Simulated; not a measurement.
**Single-point calculation of GdAlCu$_{4}$ (part 1 of 2)**

System: GdAlCu$_{4}$ (P-6m2, 6 atoms in the cell).
Method: DFT, PBE, plane waves, PAW, spin-polarised.

The structure derives from a Materials Project entry. Figures and captions count atoms from 1; the log counts them from 0 in places.

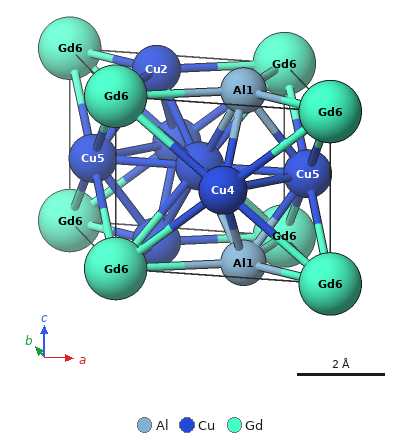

**Figure 1.** The structure as given in the input (ball-and-stick view of the cell of the calculation, seen slightly off an axis; atoms are numbered from 1 in the order of the input). An atom can appear more than once, as a periodic image.

Results in brief:

```csv
quantity,value
outcome,converged
space group (tolerance 0.01 Å),P-6m2 (187)
electrons treated,97
free energy,−36371.9037 eV
Fermi energy,13.952 eV
gap on the k-point mesh,none (metallic)
net moment of the cell,7.44 μB
integrated absolute moment,7.49 μB
pressure,0.03 GPa
largest force (length of the vector),0.003 eV/Å
hardware,"8 threads of Arm Neoverse V1, 24 GiB of memory available, shared host"
wall time,34 s (CPU time 4.3 min)
peak memory,1.1 GiB
```

Remarks:

Settings chosen away from the usual ones: scf.occupations.width removed; scf.occupations.method set to tetrahedron (from gaussian); scf.n_extra_bands set to 32. The program warns: the state was not tested for a lower one; forces and stress from tetrahedron occupations may miss the slope of the energy.

Input file:
```yaml
crystal:
  lattice:
    - [5.1977976568, 2.9e-09, 0.0]
    - [-2.5988988309, 4.5014248131, 0.0]
    - [0.0, 0.0, 4.0602000781]
  atoms:
    - { symbol: Al, position: [0.6666666667, 0.3333333333, 0.0] }
    - { symbol: Cu, position: [0.3333333333, 0.6666666667, 0.0] }
    - { symbol: Cu, position: [0.4990980763, 0.5009019237, 0.5] }
    - { symbol: Cu, position: [0.4990980763, 0.9981961527, 0.5] }
    - { symbol: Cu, position: [0.0018038473, 0.5009019237, 0.5] }
    - { symbol: Gd, position: [0.0, 0.0, 0.0], spin: 7.72 }
basis:
  ecutwfc: 420
kpoints:
  mp_grid: { grid: [9, 9, 8] }
hamiltonian:
  xc: pbe
scf:
  occupations: { method: tetrahedron }
  lower_state_search: "off"
  n_extra_bands: 32
output:
  forces: true
  eigenvalues: true
  stress: true
magnetization:
  spin_polarized: true
```

Launch command:
```bash
dft run input.yaml --threads 8 --pin off --max-ram 14336MiB --backend cpu --events-out ev --progress --plain --runs-dir out
```

What the program printed:
```
Warning: output.forces, output.stress, relax.cell or npt_langevin: where a Kohn–Sham band that disperses or a degenerate level is filled in part under the method tetrahedron, the forces or the stress that this run publishes need not agree with its energy (scf.occupations.method in the input reference, under Limitations); prefer a smearing scheme for the forces or the stress
scf.n_extra_bands = 32 over 49 filled bands (N_el = 97.0): the run solves 81 bands
Engine: dft, aarch64-unknown-linux-gnu
Pseudopotentials: kind: paw
Pseudopotential: Al, paw, valence charge 3, recommended cutoff 420 eV (normal), Al.paw
Pseudopotential: Cu, paw, valence charge 19, recommended cutoff 420 eV (normal), Cu.paw
Pseudopotential: Gd, paw, valence charge 18, recommended cutoff 420 eV (normal), Gd.paw
Functional definition: PBE
  parameter kappa = 0.804
  parameter beta = 0.06672455060314922
  exchange = pbe_x(kappa = kappa, mu = beta*pi^2/3)
  correlation = pbe_c(beta = beta)
Crystal: 6 atoms, lattice volume = 94.999 Å³
Basis set: ecut = 420 eV, 1819 PW (Γ), exchange–correlation on 72×72×60 points (8 copies of the dense FFT grid, shifted against one another)
Bands: 81, of which v1, the nominal top of the filled ones, is band 49 counted from 1 (48 counted from 0)
Symmetry: 12 space group operations
Space group: P-6m2 (ITA 187), of the structure as read, at distance tolerance 4.6e-5 Å
Magnetic group: BNS 187.209 (UNI 1439), of the structure as read, at distance tolerance 4.6e-5 Å
k-points: 60 of 648 (time reversal used)
Non-local potential: Al, projectors of the file, l = 0: 2, l = 1: 2, l = 2: 1
Non-local potential: Cu, projectors of the file, l = 0: 3, l = 1: 2, l = 2: 3, l = 3: 1
Non-local potential: Gd, projectors of the file, l = 0: 3, l = 1: 2, l = 2: 2, l = 3: 3
PAW form: soft (Blöchl's): semilocal exchange-correlation on the pseudo side does not see the compensation charge
PAW one-centre angular grid: Al, 110 points (default); XC on 64 Gauss nodes
PAW one-centre angular grid: Cu, 590 points (default); XC on 64 Gauss nodes
PAW one-centre angular grid: Gd, 590 points (default); XC on 64 Gauss nodes
Initial density: superposition of atomic densities (chi_scale 0.1, normalization cell, long waves kept (reshape's long-wave potential 0.00 eV rms))
Starting moments: Σ|m| = 7.72 μB on 1 of 6 sites
Initial wavefunctions: pseudopotential atomic-orbital guess
Functional: x = pbe(κ = 0.804, μ = 0.2195149727645171), c = pbe(β = 0.06672455060314922)
SCF iter   1: F=—  HF=-36408.342063 eV  |F-HF|=—  |Δ(HF+E_count)|=         —  Δρ=6.33e-1 (↑4.31e-1 ↓6.33e-1)  dr2=1.09e3  dr2_m=3.07e1  M=0.893 μB ∫|m|=1.613 μB  β_m=0.02  ethr=3.10e-3  ⟨swp⟩=5.6  Hψ=38300  notcnv=0  defer=617
Mixer restart at iter 1: flushing history
preconditioner: auto → Kerker (q_TF=auto, 2.738 Å⁻¹)  [metal: no gap  n_scr=26 (ndim 8)  ℏωp=30.2 eV  f_vac=0.000]
spin=Collinear: Kerker preconditioning applied to the charge; magnetization (m = ρ↑ − ρ↓) channel mixes plain (no charge-response kernel on spin).
SCF iter   2: F=—  HF=-36386.831647 eV  |F-HF|=—  |Δ(HF+E_count)|=    2.15e1  Δρ=5.65e-1 (↑3.67e-1 ↓5.65e-1)  dr2=8.42e2  dr2_m=2.64e1  M=1.019 μB ∫|m|=1.482 μB  β_m=0.03  ethr=3.10e-3  ⟨swp⟩=2.0  Hψ=14714  notcnv=0  defer=2955
Mixer restart at iter 2: flushing history
SCF iter   3: F=—  HF=-36377.585937 eV  |F-HF|=—  |Δ(HF+E_count)|=    9.25e0  Δρ=2.32e-1 (↑1.73e-1 ↓2.32e-1)  dr2=6.85e1  dr2_m=1.71e1  M=8.472 μB ∫|m|=8.521 μB  β_m=0.10  ethr=3.10e-3  ⟨swp⟩=3.0  Hψ=15616  notcnv=0  defer=2960
Mixer restart at iter 3: flushing history
SCF iter   4: F=—  HF=-36375.950515 eV  |F-HF|=—  |Δ(HF+E_count)|=    1.64e0  Δρ=2.07e-1 (↑1.52e-1 ↓2.07e-1)  dr2=5.15e1  dr2_m=1.43e1  M=8.392 μB ∫|m|=8.438 μB  β_m=0.15  ethr=3.10e-3  ⟨swp⟩=2.3  Hψ=12418  notcnv=0  defer=2809
Mixer restart at iter 4: flushing history
SCF iter   5: F=—  HF=-36374.133415 eV  |F-HF|=—  |Δ(HF+E_count)|=    1.82e0  Δρ=1.74e-1 (↑1.27e-1 ↓1.74e-1)  dr2=3.42e1  dr2_m=1.09e1  M=8.241 μB ∫|m|=8.284 μB  β_m=0.23  ethr=3.10e-3  ⟨swp⟩=2.3  Hψ=9659  notcnv=0  defer=2809
Mixer restart at iter 5: flushing history
SCF iter   6: F=—  HF=-36372.300456 eV  |F-HF|=—  |Δ(HF+E_count)|=    1.83e0  Δρ=1.34e-1 (↑9.65e-2 ↓1.34e-1)  dr2=1.91e1  dr2_m=6.97e0  M=8.023 μB ∫|m|=8.067 μB  β_m=0.36  ethr=3.10e-3  ⟨swp⟩=2.0  Hψ=12284  notcnv=0  defer=2804
Mixer restart at iter 6: flushing history
SCF iter   7: F=—  HF=-36370.625772 eV  |F-HF|=—  |Δ(HF+E_count)|=    1.67e0  Δρ=8.80e-2 (↑6.22e-2 ↓8.80e-2)  dr2=8.70e0  dr2_m=3.06e0  M=7.807 μB ∫|m|=7.848 μB  β_m=0.67  ethr=3.10e-3  ⟨swp⟩=2.0  Hψ=11362  notcnv=0  defer=2804
Mixer restart at iter 7: flushing history
SCF iter   8: F=—  HF=-36369.426844 eV  |F-HF|=—  |Δ(HF+E_count)|=    1.20e0  Δρ=3.27e-2 (↑2.79e-2 ↓3.27e-2)  dr2=3.19e0  dr2_m=2.69e-1  M=7.486 μB ∫|m|=7.530 μB  β_m=0.30  ethr=3.10e-3  ⟨swp⟩=2.1  Hψ=15795  notcnv=0  defer=2833
Mixer restart at iter 8: flushing history
spin-set hold released at iteration 8 (site moments contracting): the magnetisation degrees of freedom join the quasi-Newton model from the next iteration; the mixer history was flushed
SCF iter   9: F=—  HF=-36370.551934 eV  |F-HF|=—  |Δ(HF+E_count)|=    1.13e0  Δρ=3.08e-2 (↑1.76e-2 ↓3.08e-2)  dr2=1.18e0  dr2_m=3.06e-1  M=7.588 μB ∫|m|=7.630 μB  β_m=0.65  ethr=3.10e-3  ⟨swp⟩=2.0  Hψ=9610  notcnv=0  defer=2833
SCF iter  10: F=—  HF=-36376.102921 eV  |F-HF|=—  |Δ(HF+E_count)|=    5.55e0  Δρ=4.14e-1 (↑8.37e-2 ↓4.14e-1)  dr2=2.10e2  dr2_m=3.53e1  M=2.679 μB ∫|m|=2.850 μB  β_m=0.37  ethr=1.21e-3  ⟨swp⟩=3.7  Hψ=21226  notcnv=0  defer=2859  recentre
SCF iter  11: F=—  HF=-36371.903607 eV  |F-HF|=—  |Δ(HF+E_count)|=    4.20e0  Δρ=2.08e-2 (↑8.46e-3 ↓2.08e-2)  dr2=5.85e-1  dr2_m=6.00e-2  M=7.545 μB ∫|m|=7.581 μB  β_m=0.49  ethr=1.21e-3  ⟨swp⟩=4.3  Hψ=18229  notcnv=0  defer=3020
SCF iter  12: F=—  HF=-36372.041370 eV  |F-HF|=—  |Δ(HF+E_count)|=   1.38e-1  Δρ=2.38e-2 (↑1.28e-2 ↓2.38e-2)  dr2=8.85e-1  dr2_m=7.39e-2  M=7.515 μB ∫|m|=7.550 μB  β_m=0.51  ethr=6.03e-4  ⟨swp⟩=2.4  Hψ=12398  notcnv=0  defer=2829
SCF iter  13: F=—  HF=-36372.019629 eV  |F-HF|=—  |Δ(HF+E_count)|=   2.17e-2  Δρ=2.05e-2 (↑2.88e-3 ↓2.05e-2)  dr2=4.83e-1  dr2_m=8.85e-2  M=7.510 μB ∫|m|=7.543 μB  β_m=0.56  ethr=6.03e-4  ⟨swp⟩=2.0  Hψ=12180  notcnv=0  defer=2839
SCF iter  14: F=—  HF=-36372.000905 eV  |F-HF|=—  |Δ(HF+E_count)|=   1.87e-2  Δρ=1.87e-2 (↑2.96e-3 ↓1.87e-2)  dr2=4.08e-1  dr2_m=7.74e-2  M=7.495 μB ∫|m|=7.527 μB  β_m=0.53  ethr=4.98e-4  ⟨swp⟩=1.5  Hψ=7515  notcnv=0  defer=2839
SCF iter  15: F=—  HF=-36371.979961 eV  |F-HF|=—  |Δ(HF+E_count)|=   2.09e-2  Δρ=1.64e-2 (↑2.72e-3 ↓1.64e-2)  dr2=3.20e-1  dr2_m=5.79e-2  M=7.491 μB ∫|m|=7.523 μB  β_m=0.36  ethr=4.21e-4  ⟨swp⟩=1.5  Hψ=7434  notcnv=0  defer=2839
SCF iter  16: F=—  HF=-36371.963556 eV  |F-HF|=—  |Δ(HF+E_count)|=   1.64e-2  Δρ=1.47e-2 (↑2.43e-3 ↓1.47e-2)  dr2=2.58e-1  dr2_m=4.73e-2  M=7.488 μB ∫|m|=7.520 μB  β_m=0.25  ethr=3.30e-4  ⟨swp⟩=1.5  Hψ=9535  notcnv=0  defer=2830
SCF iter  17: F=—  HF=-36371.925687 eV  |F-HF|=—  |Δ(HF+E_count)|=   3.79e-2  Δρ=8.90e-3 (↑1.53e-3 ↓8.90e-3)  dr2=1.01e-1  dr2_m=1.68e-2  M=7.476 μB ∫|m|=7.509 μB  β_m=0.09  ethr=2.66e-4  ⟨swp⟩=2.2  Hψ=9649  notcnv=0  defer=2830
SCF iter  18: F=—  HF=-36371.904042 eV  |F-HF|=—  |Δ(HF+E_count)|=   2.16e-2  Δρ=1.19e-3 (↑9.91e-4 ↓1.19e-3)  dr2=2.40e-3  dr2_m=7.03e-4  M=7.444 μB ∫|m|=7.480 μB  β_m=0.26  ethr=1.04e-4  ⟨swp⟩=2.5  Hψ=14382  notcnv=0  defer=2833
SCF iter  19: F=—  HF=-36371.903418 eV  |F-HF|=—  |Δ(HF+E_count)|=   6.25e-4  Δρ=1.81e-3 (↑4.59e-4 ↓1.81e-3)  dr2=2.14e-3  dr2_m=8.69e-4  M=7.429 μB ∫|m|=7.465 μB  β_m=0.63  ethr=2.48e-6  ⟨swp⟩=2.9  Hψ=12449  notcnv=0  defer=2833
SCF iter  20: F=—  HF=-36371.903549 eV  |F-HF|=—  |Δ(HF+E_count)|=   1.31e-4  Δρ=4.46e-4 (↑2.51e-4 ↓4.46e-4)  dr2=2.20e-4  dr2_m=5.81e-5  M=7.438 μB ∫|m|=7.475 μB  β_m=0.81  ethr=2.21e-6  ⟨swp⟩=2.5  Hψ=12398  notcnv=0  defer=2833
SCF iter  21: F=—  HF=-36371.903744 eV  |F-HF|=—  |Δ(HF+E_count)|=   1.95e-4  Δρ=8.46e-4 (↑3.05e-4 ↓8.46e-4)  dr2=8.17e-4  dr2_m=1.35e-4  M=7.437 μB ∫|m|=7.475 μB  β_m=0.65  ethr=2.27e-7  ⟨swp⟩=2.9  Hψ=12644  notcnv=0  defer=2833  recentre
SCF iter  22: F=—  HF=-36371.903684 eV  |F-HF|=—  |Δ(HF+E_count)|=   6.01e-5  Δρ=3.46e-4 (↑1.61e-4 ↓3.46e-4)  dr2=1.27e-4  dr2_m=2.09e-5  M=7.440 μB ∫|m|=7.478 μB  β_m=0.51  ethr=2.27e-7  ⟨swp⟩=2.7  Hψ=12493  notcnv=0  defer=2833
SCF iter  23: F=—  HF=-36371.903678 eV  |F-HF|=—  |Δ(HF+E_count)|=   5.22e-6  Δρ=1.28e-4 (↑2.77e-5 ↓1.28e-4)  dr2=1.95e-5  dr2_m=3.81e-6  M=7.443 μB ∫|m|=7.481 μB  β_m=0.57  ethr=1.31e-7  ⟨swp⟩=2.6  Hψ=13946  notcnv=0  defer=2839
SCF iter  24: F=—  HF=-36371.903666 eV  |F-HF|=—  |Δ(HF+E_count)|=   1.22e-5  Δρ=3.89e-5 (↑3.42e-5 ↓3.89e-5)  dr2=3.86e-6  dr2_m=1.17e-7  M=7.443 μB ∫|m|=7.481 μB  β_m=0.53  ethr=2.01e-8  ⟨swp⟩=2.3  Hψ=12030  notcnv=0  defer=2839
SCF iter  25: F=—  HF=-36371.903657 eV  |F-HF|=—  |Δ(HF+E_count)|=   9.29e-6  Δρ=7.04e-5 (↑8.30e-6 ↓7.04e-5)  dr2=5.29e-6  dr2_m=1.16e-6  M=7.443 μB ∫|m|=7.481 μB  β_m=0.53  ethr=3.98e-9  ⟨swp⟩=3.0  Hψ=12984  notcnv=0  defer=2839
SCF iter  26: F=—  HF=-36371.903659 eV  |F-HF|=—  |Δ(HF+E_count)|=   2.40e-6  Δρ=1.11e-5 (↑5.52e-6 ↓1.11e-5)  dr2=2.37e-7  dr2_m=2.17e-8  M=7.443 μB ∫|m|=7.482 μB  β_m=0.72  ethr=3.98e-9  ⟨swp⟩=2.6  Hψ=12085  notcnv=0  defer=2839
SCF iter  27: F=-36371.903660 eV  HF=-36371.903660 eV  |F-HF|=1.27e-9  |Δ(HF+E_count)|=   2.38e-7  Δρ=1.79e-6 (↑1.77e-6 ↓1.79e-6)  dr2=1.66e-8  dr2_m=6.67e-10  M=7.443 μB ∫|m|=7.482 μB  ethr=1.03e-10  ⟨swp⟩=8.9  Hψ=46780  notcnv=0
SCF 1 converged in 27 iterations: F = -36371.903660 eV  dr2 = 1.66e-8
  greatest PAW one-centre occupation: 1.000 electrons in one spin orbital (limit 2), on the Cu atom at site 3 (counted from 0), in its partial waves of l = 0
```
